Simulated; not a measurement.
# Structure of Gd₂Se₃

Gd₂Se₃, orthorhombic, space group Pnma (No. 62); a = 11.226 Å, b = 4.072 Å and c = 11.066 Å. The picture shows the structure after relaxing cell and atoms with r²SCAN.

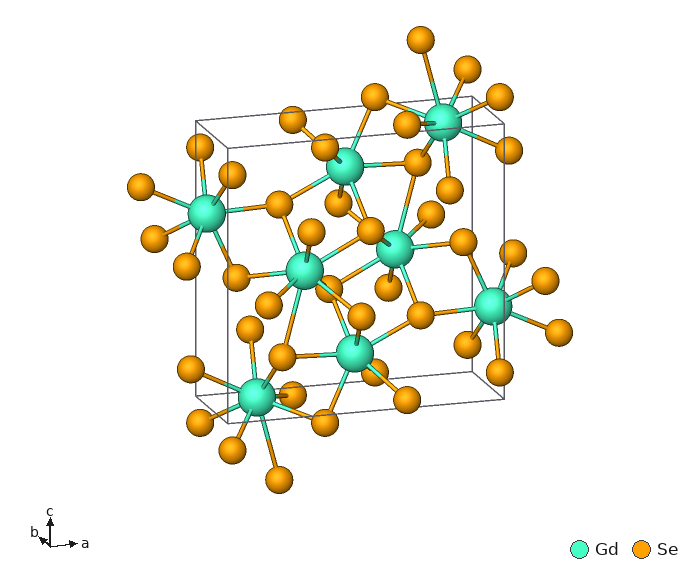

Thin lines mark the conventional cell. Atoms beyond the cell are drawn where they complete the neighbours of those inside.

Of the 8 Gd atoms in the cell, 4 have seven Se neighbours, 2.90–2.97 Å away. The other 4 have eight Se neighbours, seven at 2.97–3.01 Å and one at 3.52 Å. Each Se is bound to five Gd. The bonds link all atoms into one three-dimensional net.

With 4 formula units in a cell of 505.8 Å³ the density is 7.24 g/cm³. The run says nothing on whether this crystal structure is the stable one.

The run (cell relaxation, r2SCAN, spin-polarised, Gd2Se3, 20 atoms, k-mesh 3×7×3, cutoff 500 eV) took 5.4 min on 4 threads of Intel Xeon 6975P-C (Granite Rapids), shared host.
